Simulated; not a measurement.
# CH6ClNSi: one molecule under many settings

Aim: run CH6ClNSi under a spread of inputs, and see what each costs and gives.

The runs use an electronic-structure code, Gaussian basis; the settings change from run to run.

### Step 1. The geometry

The geometry comes from an earlier relaxation with PBE0-D4 in a triple-zeta def2 set; it is a stationary point, not always the lowest conformer.

10 atoms, charge 0, spin multiplicity 1.

Atoms are counted from 1 here; the program's logs count them from 0.

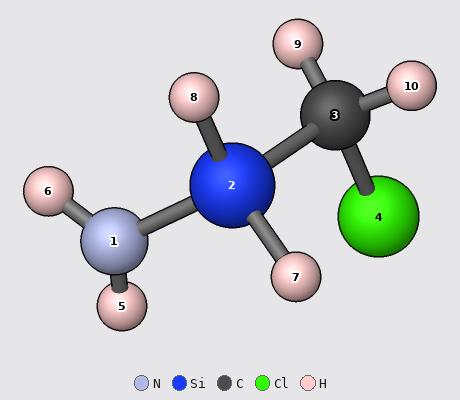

The structure; nitrogen light blue, silicon blue, carbon dark grey, chlorine green, hydrogen pink; atoms are numbered from 1 in the order of the file.

As a file:

```mol
CH6ClNSi
  3D, bonds by distance, orders not assigned

 10  9  0  0  0  0  0  0  0  0999 V2000
   -1.4391    0.2968   -0.8483 N   0  0
   -0.4060   -0.6269    0.1545 Si  0  0
    1.2275    0.2068    0.6039 C   0  0
    2.0992    0.6131   -0.9062 Cl  0  0
   -1.1526    0.5333   -1.7846 H   0  0
   -2.0231    1.0150   -0.4529 H   0  0
   -0.0545   -1.8923   -0.5356 H   0  0
   -1.1312   -0.8891    1.4275 H   0  0
    1.0858    1.1378    1.1545 H   0  0
    1.8773   -0.4457    1.1899 H   0  0
  1  2  8  0
  2  3  8  0
  3  4  8  0
  1  5  8  0
  1  6  8  0
  2  7  8  0
  2  8  8  0
  3  9  8  0
  3 10  8  0
M  END
```

### Step 2. BHLYP/6-31++G**

Set apart from the defaults: multiplicity 3, a grid of angular degree 47, finite nuclei, a point charge of -1.00 e beside it, D3(BJ) with three-body dispersion.

Input file in.yaml:

```yaml
crystal:
  periodic: [false, false, false]
  atoms:
    - {symbol: N, position_ang: [-1.439099, 0.296824, -0.848251]}
    - {symbol: Si, position_ang: [-0.405997, -0.626884, 0.154545]}
    - {symbol: C, position_ang: [1.227510, 0.206843, 0.603928]}
    - {symbol: Cl, position_ang: [2.099177, 0.613135, -0.906208]}
    - {symbol: H, position_ang: [-1.152620, 0.533287, -1.784597]}
    - {symbol: H, position_ang: [-2.023128, 1.014951, -0.452873]}
    - {symbol: H, position_ang: [-0.054482, -1.892347, -0.535648]}
    - {symbol: H, position_ang: [-1.131227, -0.889057, 1.427525]}
    - {symbol: H, position_ang: [1.085779, 1.137815, 1.154525]}
    - {symbol: H, position_ang: [1.877287, -0.445667, 1.189855]}
basis:
  gaussian: {orbitals: "6-31++G**", final_grid: {core_spheres: 20, valence_spheres: 16, degree: 47}, nuclear_model: gaussian, point_charges: [{charge: -1.00, position_ang: [5.944, -0.503, -0.420]}]}
magnetization: {spin_polarized: true, initial_magnetization: 2}
hamiltonian: {xc: {name: BHLYP}, dispersion: d3bjatm}
output: {forces: true}
```

On the command line:

```
$ dft run in.yaml --threads 2 --pin off --events-out ev --progress --plain --max-ram 4352MiB
```

Standard output, cut to the lines that bear on the results:

```text
Functional definition: BHLYP
  name "BHLYP"
  cite "Becke, J. Chem. Phys. 98, 1372 (1993) doi:10.1063/1.464304"
  cite "Becke, Phys. Rev. A 38, 3098 (1988) doi:10.1103/PhysRevA.38.3098"
  cite "Lee, Yang & Parr, Phys. Rev. B 37, 785 (1988) doi:10.1103/PhysRevB.37.785"
[...]
1074 factors; integrals over basis functions are off by at most 9.9e-4 eV
[...]
mean field -23017.99652013 eV, -845.8957699564 hartree, gradient 3.4e-5 eV, S^2 2.009648; 2 other end points of the search recorded, 0 dependent functions left out
[...]
reference -23017.99672545 eV, -845.8957775018 hartree; 26, 24 occupied and 94, 96 virtual orbitals, 1074 factors
Total energy: -23018.31518615 eV, -845.9074807165 hartree
Atom 0 at    -1.439099     0.296824    -0.848251 Å, force     0.425445     0.786661    -0.777965 eV/Å
Atom 1 at    -0.405997    -0.626884     0.154545 Å, force     1.485998    -3.015583     2.527447 eV/Å
Atom 2 at     1.227510     0.206843     0.603928 Å, force     0.464125     1.119791    -0.456253 eV/Å
Atom 3 at     2.099177     0.613135    -0.906208 Å, force     0.025943    -0.042760     0.155038 eV/Å
Atom 4 at    -1.152620     0.533287    -1.784597 Å, force    -0.049888     0.063536    -1.430395 eV/Å
Atom 5 at    -2.023128     1.014951    -0.452873 Å, force    -1.577557     1.091381     0.618432 eV/Å
Atom 6 at    -0.054482    -1.892347    -0.535648 Å, force    -0.281381     0.374738     0.004710 eV/Å
Atom 7 at    -1.131227    -0.889057     1.427525 Å, force     0.022454     0.080308    -0.427090 eV/Å
Atom 8 at     1.085779     1.137815     1.154525 Å, force    -0.080558    -0.299689    -0.084879 eV/Å
Atom 9 at     1.877287    -0.445667     1.189855 Å, force    -0.354618    -0.142696    -0.184521 eV/Å
Dipole moment:     1.048037    -0.643094     0.457918 e Å
```

Run time: 7 s. Hardware: 2 threads of Intel Xeon 6975P-C, shared host.

Largest force 4.206 eV/Å, dipole 6.30 D, ⟨S²⟩ 2.010.

### Step 3. B97M-V/def2-mTZVP

Set apart from the defaults: charge +1, multiplicity 2, atoms shaken by 0.15 Å, the search for lower states set to full.

Input file in.yaml:

```yaml
crystal:
  periodic: [false, false, false]
  atoms:
    - {symbol: N, position_ang: [-1.360737, 0.395743, -0.929227]}
    - {symbol: Si, position_ang: [-0.635243, -0.402834, 0.245002]}
    - {symbol: C, position_ang: [1.027158, 0.028842, 0.640187]}
    - {symbol: Cl, position_ang: [2.183852, 0.824298, -1.008138]}
    - {symbol: H, position_ang: [-0.999128, 0.340608, -1.991933]}
    - {symbol: H, position_ang: [-1.850225, 0.751670, -0.592342]}
    - {symbol: H, position_ang: [-0.032238, -1.911809, -0.425201]}
    - {symbol: H, position_ang: [-1.171717, -0.829797, 1.408287]}
    - {symbol: H, position_ang: [1.278165, 1.373252, 1.151073]}
    - {symbol: H, position_ang: [1.823754, -0.486372, 1.027185]}
basis:
  gaussian: {orbitals: def2-mTZVP}
total_charge: 1
magnetization: {spin_polarized: true, initial_magnetization: 1}
hamiltonian: {xc: {name: B97M-V}}
scf: {lower_state_search: full}
```

Same command.

Standard output, cut to the lines that bear on the results:

```text
Functional definition: B97M-V
  name "B97M-V"
  cite "Mardirossian & Head-Gordon, J. Chem. Phys. 142, 074111 (2015) doi:10.1063/1.4907719"
  cite "Becke, J. Chem. Phys. 107, 8554 (1997) doi:10.1063/1.475007"
  cite "Vydrov & Van Voorhis, J. Chem. Phys. 133, 244103 (2010) doi:10.1063/1.3521275"
  # Of w^i u^j: cxij and so on, Table III.
[...]
  gx(w, u) = cx00 + cx01*u + cx02*u^2 + (cx10 + cx11*u)*w
  gss(w, u) = css00 + css02*u^2 + css10*w + (css32*w^3 + css42*w^4)*u^2
  gos(w, u) = cos00 + cos01*u + cos03*u^3 + cos10*w + cos32*w^3*u^2
[...]
      + integral(e_c_pw_mod_opposite_spin*gos(b97_w_opposite, b97_u_opposite)) + vv10(b, c)
1029 factors; their error is unknown
[...]
mean field -23002.79484700 eV, -845.3371187730 hartree, gradient 3.8e-5 eV, S^2 0.756487; 5 other end points of the search recorded, 0 dependent functions left out
reference -23002.79490606 eV, -845.3371209433 hartree; 25, 24 occupied and 75, 76 virtual orbitals, 1029 factors
Total energy: -23002.79490606 eV, -845.3371209433 hartree
```

It took 10 s on 2 threads of Intel Xeon 6975P-C, shared host.

⟨S²⟩ 0.756.

### Step 4. LC-wPBE/def2-TZVPP

This run has charge +1, multiplicity 2, atoms shaken by 0.15 Å, density fitting with cc-pVTZ-jkfit, finite nuclei.

Input file in.yaml:

```yaml
crystal:
  periodic: [false, false, false]
  atoms:
    - {symbol: N, position_ang: [-1.283132, 0.112031, -0.846618]}
    - {symbol: Si, position_ang: [-0.141518, -0.561812, 0.278075]}
    - {symbol: C, position_ang: [1.356150, 0.353984, 0.369039]}
    - {symbol: Cl, position_ang: [2.116612, 0.636929, -0.761295]}
    - {symbol: H, position_ang: [-1.050875, 0.727698, -1.773647]}
    - {symbol: H, position_ang: [-2.079731, 1.054168, -0.360054]}
    - {symbol: H, position_ang: [0.179781, -2.013730, -0.657587]}
    - {symbol: H, position_ang: [-1.173285, -1.007831, 1.441091]}
    - {symbol: H, position_ang: [1.313276, 1.070526, 1.148959]}
    - {symbol: H, position_ang: [1.842152, -0.382200, 1.157930]}
basis:
  gaussian: {orbitals: def2-TZVPP, fitting: {mean_field: cc-pVTZ-jkfit}, nuclear_model: gaussian}
total_charge: 1
magnetization: {spin_polarized: true, initial_magnetization: 1}
hamiltonian: {xc: {name: LC-wPBE}}
```

Launched as before.

Standard output, cut to the lines that bear on the results:

```text
Functional definition: LC-wPBE
  name "LC-wPBE"
  cite "Vydrov & Scuseria, J. Chem. Phys. 125, 234109 (2006) doi:10.1063/1.2409292"
  cite "Heyd & Scuseria, J. Chem. Phys. 120, 7274 (2004) doi:10.1063/1.1668634"
  cite "Ernzerhof & Perdew, J. Chem. Phys. 109, 3313 (1998) doi:10.1063/1.476928"
  cite "Perdew, Burke & Ernzerhof, Phys. Rev. Lett. 77, 3865 (1996) doi:10.1103/PhysRevLett.77.3865"
  parent pbe
[...]
580 factors; integrals over basis functions are off by at most 1.4e0 eV
580 factors; integrals over basis functions are off by at most 9.2e-6 eV
[...]
mean field -23004.89445742 eV, -845.4142780328 hartree, gradient 4.4e-5 eV, S^2 0.767858; 4 other end points of the search recorded, 0 dependent functions left out
reference -23004.89445743 eV, -845.4142780331 hartree; 25, 24 occupied and 205, 206 virtual orbitals, 580 factors
Total energy: -23004.89445743 eV, -845.4142780331 hartree
```

Run time: 7 s. Hardware: 2 threads of Intel Xeon 6975P-C, shared host; peak memory 0.64 GiB.

⟨S²⟩ 0.768.

### Step 5. wB97/def2-SVPD

Options: atoms shaken by 0.08 Å, high accuracy.

Input file in.yaml:

```yaml
crystal:
  periodic: [false, false, false]
  atoms:
    - {symbol: N, position_ang: [-1.718711, 0.250696, -0.895740]}
    - {symbol: Si, position_ang: [-0.465702, -0.605450, 0.182944]}
    - {symbol: C, position_ang: [1.414981, 0.251383, 0.509646]}
    - {symbol: Cl, position_ang: [2.193385, 0.578736, -0.872882]}
    - {symbol: H, position_ang: [-1.049657, 0.583628, -1.853271]}
    - {symbol: H, position_ang: [-2.150693, 1.142832, -0.360184]}
    - {symbol: H, position_ang: [-0.037602, -1.899953, -0.475635]}
    - {symbol: H, position_ang: [-1.227693, -0.897680, 1.536358]}
    - {symbol: H, position_ang: [0.988877, 1.190909, 0.989138]}
    - {symbol: H, position_ang: [1.889119, -0.529768, 1.179316]}
basis:
  gaussian: {orbitals: def2-SVPD}
hamiltonian: {xc: {name: wB97}}
accuracy: high
```

The command is unchanged.

Standard output, cut to the lines that bear on the results:

```text
Functional definition: wB97
  name "wB97"
  cite "Chai & Head-Gordon, J. Chem. Phys. 128, 084106 (2008) doi:10.1063/1.2834918"
  cite "Becke, J. Chem. Phys. 107, 8554 (1997) doi:10.1063/1.475007"
[...]
  # The coefficients of nought are those of the uniform gas.
[...]
      + integral(e_c_pw_opposite_spin*poly(b97_u_opposite, 1, cos1, cos2, cos3, cos4))
2831 factors; integrals over basis functions are off by at most 3.8e-9 eV
838 factors; integrals over basis functions are off by at most 2.0e-9 eV
[...]
mean field -23015.28548169 eV, -845.7961411313 hartree, gradient 3.2e-8 eV, S^2 0.000000; 0 other end points of the search recorded, 0 dependent functions left out
reference -23015.28548041 eV, -845.7961410842 hartree; 25, 25 occupied and 114, 114 virtual orbitals, 2831 factors
Total energy: -23015.28548041 eV, -845.7961410842 hartree
```

It took 13 s on 2 threads of Intel Xeon 6975P-C, shared host; peak memory 0.88 GiB.

### Step 6. rPW86-PBE/ANO-RCC-VTZP

Set apart from the defaults: multiplicity 3, the search for lower states set to full.

Input file in.yaml:

```yaml
crystal:
  periodic: [false, false, false]
  atoms:
    - {symbol: N, position_ang: [-1.439099, 0.296824, -0.848251]}
    - {symbol: Si, position_ang: [-0.405997, -0.626884, 0.154545]}
    - {symbol: C, position_ang: [1.227510, 0.206843, 0.603928]}
    - {symbol: Cl, position_ang: [2.099177, 0.613135, -0.906208]}
    - {symbol: H, position_ang: [-1.152620, 0.533287, -1.784597]}
    - {symbol: H, position_ang: [-2.023128, 1.014951, -0.452873]}
    - {symbol: H, position_ang: [-0.054482, -1.892347, -0.535648]}
    - {symbol: H, position_ang: [-1.131227, -0.889057, 1.427525]}
    - {symbol: H, position_ang: [1.085779, 1.137815, 1.154525]}
    - {symbol: H, position_ang: [1.877287, -0.445667, 1.189855]}
basis:
  gaussian: {orbitals: ANO-RCC-VTZP}
magnetization: {spin_polarized: true, initial_magnetization: 2}
hamiltonian: {xc: {name: rPW86-PBE}}
scf: {lower_state_search: full}
output: {forces: true}
```

Launched as before.

Standard output, cut to the lines that bear on the results:

```text
Functional definition: rPW86-PBE
  name "rPW86-PBE"
  cite "Murray, Lee & Langreth, J. Chem. Theory Comput. 5, 2754 (2009) doi:10.1021/ct900365q"
  cite "Perdew, Burke & Ernzerhof, Phys. Rev. Lett. 77, 3865 (1996) doi:10.1103/PhysRevLett.77.3865"
  parent pbe
[...]
1472 factors; their error is unknown
[...]
mean field -23104.06427278 eV, -849.0587015274 hartree, gradient 1.2e-5 eV, S^2 2.003202; 18 other end points of the search recorded, 0 dependent functions left out
[...]
reference -23104.06443757 eV, -849.0587075834 hartree; 26, 24 occupied and 186, 188 virtual orbitals, 1472 factors
Total energy: -23104.06443757 eV, -849.0587075834 hartree
Relativity: scalar
Atom 0 at    -1.439099     0.296824    -0.848251 Å, force     0.065568     0.295915    -0.058647 eV/Å
Atom 1 at    -0.405997    -0.626884     0.154545 Å, force    -0.158140    -2.007686     1.253234 eV/Å
Atom 2 at     1.227510     0.206843     0.603928 Å, force    -0.041031     0.273518     2.286870 eV/Å
Atom 3 at     2.099177     0.613135    -0.906208 Å, force     1.876802     0.835502    -2.620124 eV/Å
Atom 4 at    -1.152620     0.533287    -1.784597 Å, force     0.066067     0.143643    -0.991198 eV/Å
Atom 5 at    -2.023128     1.014951    -0.452873 Å, force    -0.846231     0.624538     0.331558 eV/Å
Atom 6 at    -0.054482    -1.892347    -0.535648 Å, force     0.132720     0.027458     0.012358 eV/Å
Atom 7 at    -1.131227    -0.889057     1.427525 Å, force    -0.311663     0.234688    -0.051190 eV/Å
Atom 8 at     1.085779     1.137815     1.154525 Å, force    -0.521512    -0.008396     0.096819 eV/Å
Atom 9 at     1.877287    -0.445667     1.189855 Å, force    -0.262579    -0.419181    -0.259681 eV/Å
Dipole moment:     0.072473    -0.008006     0.374293 e Å
```

It took 96 s on 2 threads of Intel Xeon 6975P-C, shared host; peak memory 1.1 GiB.

Largest force 3.329 eV/Å, dipole 1.83 D, ⟨S²⟩ 2.003.

### Step 7. B2GP-PLYP/def2-SVPD

Set apart from the defaults: unrestricted orbitals, a point charge of 0.50 e beside it.

in.yaml, as its differences from that of step 6:

```diff
@@ -14,6 +14,5 @@
 basis:
-  gaussian: {orbitals: ANO-RCC-VTZP}
-magnetization: {spin_polarized: true, initial_magnetization: 2}
-hamiltonian: {xc: {name: rPW86-PBE}}
-scf: {lower_state_search: full}
+  gaussian: {orbitals: def2-SVPD, point_charges: [{charge: 0.50, position_ang: [6.939, -0.504, -0.064]}]}
+magnetization: {spin_polarized: true, initial_magnetization: 0}
+hamiltonian: {xc: {name: B2GP-PLYP}}
 output: {forces: true}
```

Same command.

Standard output, cut to the lines that bear on the results:

```text
Functional definition: B2GP-PLYP
  name "B2GP-PLYP"
  cite "Karton, Tarnopolsky, Lamère, Schatz & Martin, J. Phys. Chem. A 112, 12868 (2008) doi:10.1021/jp801805p"
  cite "Becke, Phys. Rev. A 38, 3098 (1988) doi:10.1103/PhysRevA.38.3098"
  cite "Lee, Yang & Parr, Phys. Rev. B 37, 785 (1988) doi:10.1103/PhysRevB.37.785"
[...]
1345 factors; integrals over basis functions are off by at most 1.3e-3 eV
[...]
mean field -22998.15636884 eV, -845.1666578446 hartree, gradient 4.4e-6 eV, S^2 0.000000; 0 other end points of the search recorded, 0 dependent functions left out
12 core orbitals not correlated: weight in the atoms' cores, before any rotation towards them, 1.000 or more for the frozen orbitals, at most 0.000 for the correlated occupied ones
reference -22998.15650455 eV, -845.1666628317 hartree; 13, 13 occupied and 114, 114 virtual orbitals, 1345 factors
[...]
Atom 0 at    -1.439099     0.296824    -0.848251 Å, force    -0.115718     0.202458    -0.200212 eV/Å
Atom 1 at    -0.405997    -0.626884     0.154545 Å, force    -0.121405    -0.596047     0.374734 eV/Å
Atom 2 at     1.227510     0.206843     0.603928 Å, force    -0.090551    -0.025002     0.224193 eV/Å
Atom 3 at     2.099177     0.613135    -0.906208 Å, force     0.370335     0.133324    -0.385883 eV/Å
Atom 4 at    -1.152620     0.533287    -1.784597 Å, force    -0.029809     0.042460    -0.202249 eV/Å
Atom 5 at    -2.023128     1.014951    -0.452873 Å, force    -0.162612     0.126486     0.038109 eV/Å
Atom 6 at    -0.054482    -1.892347    -0.535648 Å, force     0.034532     0.047137     0.014914 eV/Å
Atom 7 at    -1.131227    -0.889057     1.427525 Å, force     0.073685     0.016784    -0.041068 eV/Å
Atom 8 at     1.085779     1.137815     1.154525 Å, force    -0.011485     0.150921     0.084560 eV/Å
Atom 9 at     1.877287    -0.445667     1.189855 Å, force     0.083108    -0.108600     0.108476 eV/Å
Dipole moment:    -0.327267     0.159167     0.232369 e Å
```

Wall time 9.5 s (2 threads of Intel Xeon 6975P-C, shared host); peak memory 0.85 GiB.

Largest force 0.714 eV/Å, dipole 2.07 D, ⟨S²⟩ 0.000.

### Step 8. PBE0-DH/x2c-TZVPPall

in.yaml, as its differences from that of step 7:

```diff
@@ -14,5 +14,3 @@
 basis:
-  gaussian: {orbitals: def2-SVPD, point_charges: [{charge: 0.50, position_ang: [6.939, -0.504, -0.064]}]}
-magnetization: {spin_polarized: true, initial_magnetization: 0}
-hamiltonian: {xc: {name: B2GP-PLYP}}
-output: {forces: true}
+  gaussian: {orbitals: x2c-TZVPPall}
+hamiltonian: {xc: {name: PBE0-DH}}
```

Launched as before.

Standard output, cut to the lines that bear on the results:

```text
Functional definition: PBE0-DH
  name "PBE0-DH"
  cite "Brémond & Adamo, J. Chem. Phys. 135, 024106 (2011) doi:10.1063/1.3604569"
  cite "Perdew, Burke & Ernzerhof, Phys. Rev. Lett. 77, 3865 (1996) doi:10.1103/PhysRevLett.77.3865"
[...]
1331 factors; integrals over basis functions are off by at most 9.8e-4 eV
[...]
mean field -23069.64728182 eV, -847.7939004382 hartree, gradient 4.4e-6 eV, S^2 0.000000; 0 other end points of the search recorded, 0 dependent functions left out
12 core orbitals not correlated: weight in the atoms' cores, before any rotation towards them, 1.000 or more for the frozen orbitals, at most 0.000 for the correlated occupied ones
reference -23069.64730183 eV, -847.7939011735 hartree; 13, 13 occupied and 205, 205 virtual orbitals, 1331 factors
second order -23.52855921 eV of doubles, -0.00000000 eV of singles
Total energy: -23072.58837173 eV, -847.9019834989 hartree
Relativity: scalar
```

Run time: 4.3 s. Hardware: 2 threads of Intel Xeon 6975P-C, shared host; peak memory 0.55 GiB.

### Step 9. BHLYP/def2-TZVPD

Set apart from the defaults: charge +1, multiplicity 2, restricted open-shell orbitals, coordinates scaled by 0.92, D3(BJ) with three-body dispersion.

Input file in.yaml:

```yaml
crystal:
  periodic: [false, false, false]
  atoms:
    - {symbol: N, position_ang: [-1.323971, 0.273078, -0.780390]}
    - {symbol: Si, position_ang: [-0.373517, -0.576733, 0.142181]}
    - {symbol: C, position_ang: [1.129309, 0.190296, 0.555614]}
    - {symbol: Cl, position_ang: [1.931243, 0.564084, -0.833712]}
    - {symbol: H, position_ang: [-1.060410, 0.490624, -1.641829]}
    - {symbol: H, position_ang: [-1.861278, 0.933755, -0.416643]}
    - {symbol: H, position_ang: [-0.050123, -1.740959, -0.492797]}
    - {symbol: H, position_ang: [-1.040729, -0.817932, 1.313323]}
    - {symbol: H, position_ang: [0.998917, 1.046790, 1.062163]}
    - {symbol: H, position_ang: [1.727104, -0.410014, 1.094666]}
basis:
  gaussian: {orbitals: def2-TZVPD}
total_charge: 1
magnetization: {spin_polarized: false, initial_magnetization: 1}
hamiltonian: {xc: {name: BHLYP}, dispersion: d3bjatm}
output: {forces: true}
```

Launched as before.

Standard output, cut to the lines that bear on the results:

```text
Functional definition: BHLYP
  name "BHLYP"
  cite "Becke, J. Chem. Phys. 98, 1372 (1993) doi:10.1063/1.464304"
  cite "Becke, Phys. Rev. A 38, 3098 (1988) doi:10.1103/PhysRevA.38.3098"
  cite "Lee, Yang & Parr, Phys. Rev. B 37, 785 (1988) doi:10.1103/PhysRevB.37.785"
[...]
1369 factors; their error is unknown
[...]
mean field -23014.46302809 eV, -845.7659165191 hartree, gradient 4.4e-5 eV, S^2 0.750000; 6 other end points of the search recorded, 0 dependent functions left out
[...]
reference -23014.46321400 eV, -845.7659233510 hartree; 25, 24 occupied and 192, 193 virtual orbitals, 1369 factors
Total energy: -23014.80626495 eV, -845.7785302410 hartree
Atom 0 at    -1.323971     0.273078    -0.780390 Å, force    -0.593574    -0.481488    -0.253170 eV/Å
Atom 1 at    -0.373517    -0.576733     0.142181 Å, force    -1.842675    -4.359746     1.422215 eV/Å
Atom 2 at     1.129309     0.190296     0.555614 Å, force     3.155522     2.212069    -0.900489 eV/Å
Atom 3 at     1.931243     0.564084    -0.833712 Å, force     1.536933     0.541042    -2.289709 eV/Å
Atom 4 at    -1.060410     0.490624    -1.641829 Å, force     0.819675     0.940646    -4.682337 eV/Å
Atom 5 at    -1.861278     0.933755    -0.416643 Å, force    -3.259326     3.240404     1.692058 eV/Å
Atom 6 at    -0.050123    -1.740959    -0.492797 Å, force     0.889464    -1.991717    -1.228280 eV/Å
Atom 7 at    -1.040729    -0.817932     1.313323 Å, force    -0.963925    -0.200441     2.283828 eV/Å
Atom 8 at     0.998917     1.046790     1.062163 Å, force    -1.183740     2.916091     1.917017 eV/Å
Atom 9 at     1.727104    -0.410014     1.094666 Å, force     1.441646    -2.816860     2.038866 eV/Å
Dipole moment:    -0.273219     0.232423     0.184028 e Å
```

It took 18 s on 2 threads of Intel Xeon 6975P-C, shared host; peak memory 1 GiB.

Largest force 4.942 eV/Å.

### Step 10. The runs in one table

```tsv
level	charge	multiplicity	geometry	functions	energy (eV)	time
BHLYP/6-31++G**	0	3	relaxed, point charge	120	-23018.315	7 s
B97M-V/def2-mTZVP	1	2	shaken	100	-23002.795	10 s
LC-wPBE/def2-TZVPP	1	2	shaken	230	-23004.894	7 s
wB97/def2-SVPD	0	1	shaken	139	-23015.285	13 s
rPW86-PBE/ANO-RCC-VTZP	0	3	relaxed	212	-23104.064	96 s
B2GP-PLYP/def2-SVPD	0	1	relaxed, point charge	139	-23004.785	9.5 s
PBE0-DH/x2c-TZVPPall	0	1	relaxed	230	-23072.588	4.3 s
BHLYP/def2-TZVPD	1	2	scaled	217	-23014.806	18 s
```

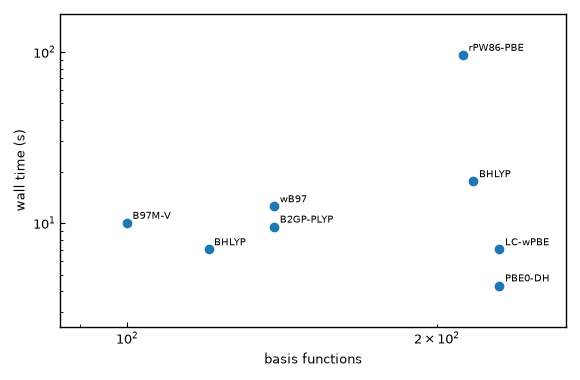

Wall time against the number of basis functions (shared host).

### Step 11. Outcome

```
quantity                         value
    runs                             8
quickest   PBE0-DH/x2c-TZVPPall, 4.3 s
 slowest  rPW86-PBE/ANO-RCC-VTZP, 96 s
```

The runs differ in state or geometry as well as level, so their energies can't be set against each other. Run time spans a factor of 22, from PBE0-DH/x2c-TZVPPall to rPW86-PBE/ANO-RCC-VTZP. The jobs differ in tasks and options as well as level.
